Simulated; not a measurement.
## Run report: AgPt3, single-point calculation

AgPt3 (Pm-3m, 4 atoms in the cell), computed with DFT, PBE, plane waves, PAW, no spin polarisation.

The structure derives from an entry of the Crystallography Open Database. Figures and captions count atoms from 1; the log counts them from 0 in places.

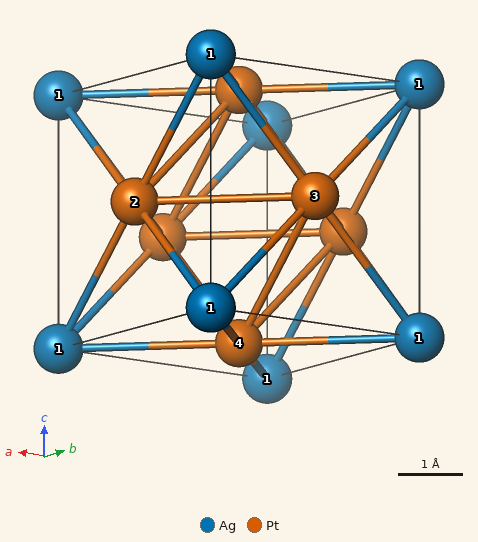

The structure (ball-and-stick view of the cell of the calculation, seen at an oblique angle; atoms are numbered from 1 in the order of the input). Near neighbours in the crystal (not all of them lie inside the picture): Ag has 12 Pt at 2.86 Å; Pt has 4 Ag at 2.86 Å and 8 Pt at 2.86 Å.

Input file
```yaml
crystal:
  lattice:
    - [4.0391507289, 0.0, 0.0]
    - [0.0, 4.0391507289, 0.0]
    - [0.0, 0.0, 4.0391507289]
  atoms:
    - { symbol: Ag, position: [0.0, 0.0, 0.0] }
    - { symbol: Pt, position: [0.0, 0.5, 0.5] }
    - { symbol: Pt, position: [0.5, 0.0, 0.5] }
    - { symbol: Pt, position: [0.5, 0.5, 0.0] }
basis:
  ecutwfc: 420
  xc_grid: 2
kpoints:
  mp_grid: { grid: [10, 10, 10] }
hamiltonian:
  xc: pbe
scf:
  occupations: { method: gaussian, width: 0.1 }
output:
  forces: true
  eigenvalues: true
  stress: true
```

Launched with:
```bash
dft run input.yaml --threads 1 --pin off --max-ram 2560MiB --backend cpu --events-out ev --progress --plain --runs-dir out
```

The program's output
```
Engine: dft, aarch64-unknown-linux-gnu
Pseudopotentials: kind: paw
Pseudopotential: Ag, paw, valence charge 19, recommended cutoff 420 eV (normal), Ag.paw
Pseudopotential: Pt, paw, valence charge 18, recommended cutoff 420 eV (normal), Pt.paw
Functional definition: PBE
  parameter kappa = 0.804
  parameter beta = 0.06672455060314922
  exchange = pbe_x(kappa = kappa, mu = beta*pi^2/3)
  correlation = pbe_c(beta = beta)
Crystal: 4 atoms, lattice volume = 65.898 Å³
Basis set: ecut = 420 eV, 1309 PW (Γ), exchange–correlation on 54×54×54 points (8 copies of the dense FFT grid, shifted against one another)
Bands: 44, of which v1, the nominal top of the filled ones, is band 37 counted from 1 (36 counted from 0)
Symmetry: 48 space group operations
Space group: Pm-3m (ITA 221), of the structure as read, at distance tolerance 4.0e-5 Å
k-points: 56 of 1000
Non-local potential: Ag, projectors of the file, l = 0: 3, l = 1: 2, l = 2: 2, l = 3: 1
Non-local potential: Pt, projectors of the file, l = 0: 3, l = 1: 2, l = 2: 2, l = 3: 1
PAW form: soft (Blöchl's): semilocal exchange-correlation on the pseudo side does not see the compensation charge
PAW one-centre angular grid: Ag, 590 points (default); XC on 64 Gauss nodes
PAW one-centre angular grid: Pt, 590 points (default); XC on 64 Gauss nodes
Initial density: superposition of atomic densities (neutral atoms: chi_scale 0, normalization atom), corrected by the library's trained network
Initial wavefunctions: pseudopotential atomic-orbital guess
Functional: x = pbe(κ = 0.804, μ = 0.2195149727645171), c = pbe(β = 0.06672455060314922)
SCF iter   1: F=—  HF=-45159.445362 eV  |F-HF|=—  |Δ(HF+E_count)|=         —  Δρ=3.63e-3  dr2=3.56e-3  ethr=1.77e-3  ⟨swp⟩=5.3  Hψ=7800  notcnv=0  defer=37
preconditioner: auto → Kerker (q_TF=auto, 2.775 Å⁻¹)  [metal: Δε(μ)=0.010 eV  Ē_g=8.783 eV  σ=0.100 eV  W_gap=0.06  n_scr=26 (ndim 8)  ℏωp=29.3 eV  f_vac=0.000  D(μ)=4.44/eV (n_scr^D=56)]
SCF iter   2: F=—  HF=-45159.448979 eV  |F-HF|=—  |Δ(HF+E_count)|=   3.62e-3  Δρ=1.97e-3  dr2=1.12e-3  ethr=4.88e-6  ⟨swp⟩=2.1  Hψ=3981  notcnv=0  defer=38
SCF iter   3: F=—  HF=-45159.449249 eV  |F-HF|=—  |Δ(HF+E_count)|=   2.70e-4  Δρ=2.19e-4  dr2=2.96e-5  ethr=1.53e-6  ⟨swp⟩=2.0  Hψ=3373  notcnv=0  defer=38
SCF iter   4: F=—  HF=-45159.449201 eV  |F-HF|=—  |Δ(HF+E_count)|=   4.80e-5  Δρ=5.69e-5  dr2=3.83e-6  ethr=4.05e-8  ⟨swp⟩=2.6  Hψ=4098  notcnv=0  defer=38
SCF iter   5: F=—  HF=-45159.449200 eV  |F-HF|=—  |Δ(HF+E_count)|=   7.07e-7  Δρ=2.15e-5  dr2=3.12e-7  ethr=5.25e-9  ⟨swp⟩=2.1  Hψ=3176  notcnv=0  defer=38
SCF iter   6: F=-45159.449200 eV  HF=-45159.449200 eV  |F-HF|=1.97e-8  |Δ(HF+E_count)|=   4.45e-8  Δρ=7.02e-6  dr2=3.18e-8  ethr=1.37e-10  ⟨swp⟩=7.7  Hψ=9286  notcnv=0
SCF 1 converged in 6 iterations: F = -45159.449200 eV  dr2 = 3.18e-8
  greatest PAW one-centre occupation: 1.000 electrons in one spin orbital (limit 2), on the Ag atom at site 0 (counted from 0), in its partial waves of l = 0
```

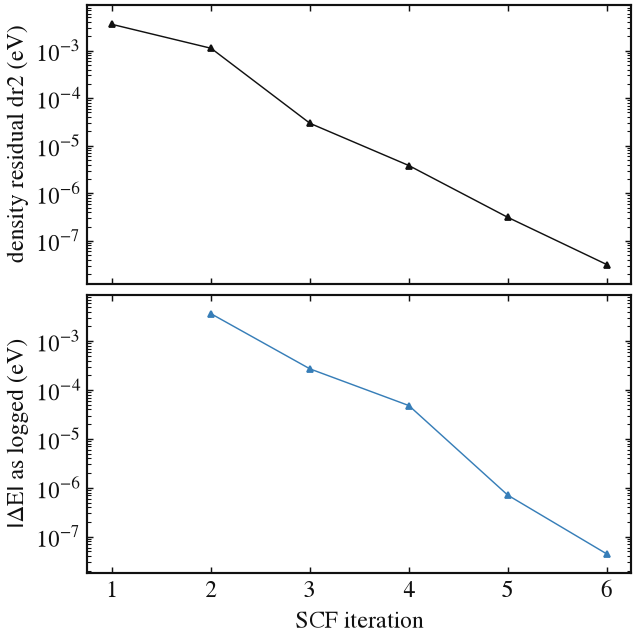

Convergence of the self-consistent field: density residual dr2 and size of the energy change against the SCF iteration. The residual falls at every step.

```
SCF converged after 6 iterations
Free energy (F): -45159.449200 eV
Harris-Foulkes:  -45159.449200 eV  (|F-HF|=1.97e-8)
Internal energy: -45159.427058 eV  (E = F + TS)
E sigma→0 (E₀):  -45159.438129 eV
Entropy (-TS):   -0.022142 eV (-5.536 meV/atom)
Fermi energy:    19.870480 eV
--- Per-component energies (eV) ---
  E_band       = -719.891818
  E_kinetic    = 2435.397406
  E_local      = -6886.359476  (includes V_loc(G=0)·N_el)
  E_nonlocal   = 680.590480
  E_hartree    = 2733.366650
  E_xc         = -968.065677
  E_vxc        = -1140.501251  (∫ρ·V_xc dr)
  E_paw        = -32263.452443  (= ΣΔE_a)
  E_vpaw       = -1275.763032  (= ΣTr[D̂ρ^β])
  E_aug_tail   = 0.000969  (compensation charges beyond the density's cutoff)
  E_ewald      = -10890.904967
  E_smearing   = -0.022142  (= −TS)
  E_closure    = 0.000000  (closes the sum)
  Σ components = -45159.449200   (vs F -45159.449200, Δ=0.00e0)
--- Forces (eV/Å), atoms counted from 1 ---
  atom   1  Ag     0.00000000    -0.00000000     0.00000000
  atom   2  Pt     0.00000000     0.00000000     0.00000000
  atom   3  Pt     0.00000000    -0.00000000     0.00000000
  atom   4  Pt     0.00000000    -0.00000000     0.00000000
  max |Σ_I F_I| component: 2.18e-28 eV/Å
--- Stress (GPa, compression-positive) ---
       -5.480287      -0.000000      -0.000000
       -0.000000      -5.480287       0.000000
        0.000000       0.000000      -5.480287
  P = ⅓ Tr σ = -5.4803 GPa (-54.803 kbar)
--- Band table (eV; the first three rows and the last of 56) ---
  k-point 0: bands = ["-78.0653", "-78.0439", "-78.0439", "-71.6146", "-35.0957", "-35.0957", "-35.0957", "-32.4105", "-32.4105", "-32.4105", "-32.2254", "-32.2254", "-32.2254", "-32.1716", "-32.1716", "-32.1716", "11.1129", "13.7797", "13.7797", "13.9976", "14.1632", "14.1632", "14.1632", "16.3178", "16.3178", "16.3178", "17.6972", "17.6972", "19.2522", "19.2522", "19.2522", "19.4250", "19.4250", "20.0870", "20.4691", "20.4691", "20.4691", "21.9678", "21.9678", "21.9678", "27.5319", "27.5319", "29.0039", "30.9499"]
  k-point 1: bands = ["-78.0648", "-78.0444", "-78.0439", "-71.6146", "-35.0956", "-35.0956", "-35.0956", "-32.4077", "-32.4077", "-32.4056", "-32.2262", "-32.2262", "-32.2255", "-32.1774", "-32.1738", "-32.1738", "11.2327", "13.8318", "13.8557", "14.0719", "14.2065", "14.2284", "14.2284", "16.2595", "16.3644", "16.3644", "17.6232", "17.7175", "18.9898", "18.9898", "19.2447", "19.3110", "19.3976", "19.9920", "20.0755", "20.0755", "20.4693", "21.3139", "22.5855", "22.5855", "27.4389", "27.8666", "29.3002", "30.9326"]
  k-point 2: bands = ["-78.0635", "-78.0457", "-78.0439", "-71.6146", "-35.0953", "-35.0953", "-35.0953", "-32.4001", "-32.4001", "-32.3913", "-32.2288", "-32.2288", "-32.2260", "-32.1937", "-32.1794", "-32.1794", "11.5843", "13.9613", "14.0684", "14.2908", "14.3328", "14.4219", "14.4219", "16.0934", "16.4931", "16.4931", "17.4091", "17.7773", "18.3359", "18.3359", "18.9852", "19.2260", "19.3039", "19.5257", "19.5257", "19.7392", "19.9987", "20.4700", "23.7184", "23.7184", "27.2030", "27.7242", "30.5162", "30.5162"]
  k-point 55: bands = ["-78.0510", "-78.0510", "-78.0510", "-71.6146", "-35.0975", "-35.0975", "-35.0975", "-32.5216", "-32.3359", "-32.3359", "-32.3359", "-32.2325", "-32.2325", "-32.1461", "-32.1461", "-32.1461", "13.5255", "13.5255", "13.5255", "14.1054", "15.7729", "15.7729", "16.2189", "16.2189", "16.2189", "16.7313", "16.7313", "16.7313", "19.0499", "19.0499", "19.0499", "19.3035", "19.3035", "19.8754", "19.8975", "19.8975", "19.8975", "20.0965", "20.0965", "20.0965", "24.6922", "24.6922", "24.6922", "26.3474"]
```

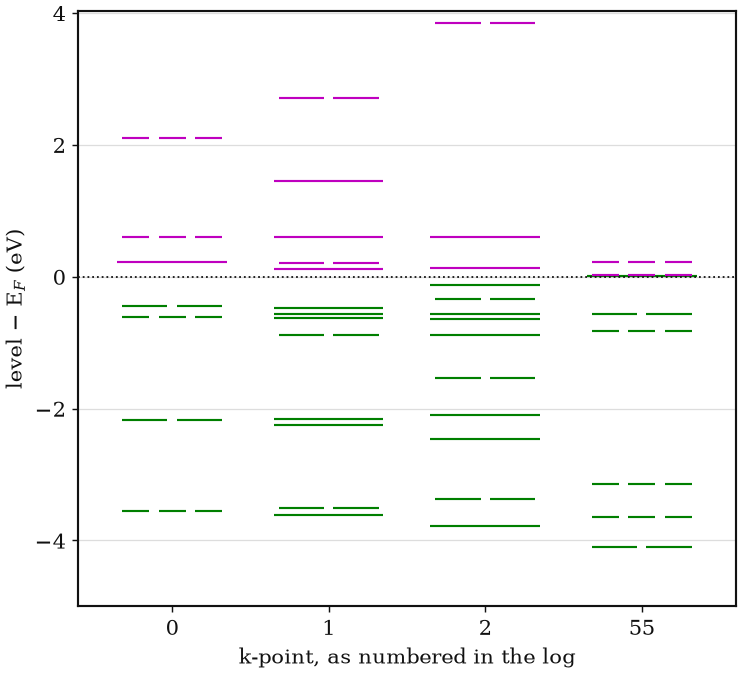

Kohn–Sham levels near the Fermi level (dotted) at the few k-points that the log prints; levels within 0.02 eV of each other stand side by side. The system is metallic on the full mesh.

Key numbers

- outcome: converged
- space group (tolerance 0.01 Å): Pm-3m (221)
- electrons treated: 73
- free energy: −45159.4492 eV
- Fermi energy: 19.870 eV
- gap on the k-point mesh: none (metallic)
- pressure: −5.48 GPa
- largest force (length of the vector): under 0.001 eV/Å
- hardware: 1 thread of Arm Neoverse V1, 24 GiB of memory available, shared host
- wall time: 7.7 s
- peak memory: 0.39 GiB

Settings chosen away from the usual ones: basis.xc_grid set to 2. Spin–orbit coupling is left out, which matters for Pt. The cell is under a tension of 5.5 GPa at this level, so it is not at its equilibrium volume.
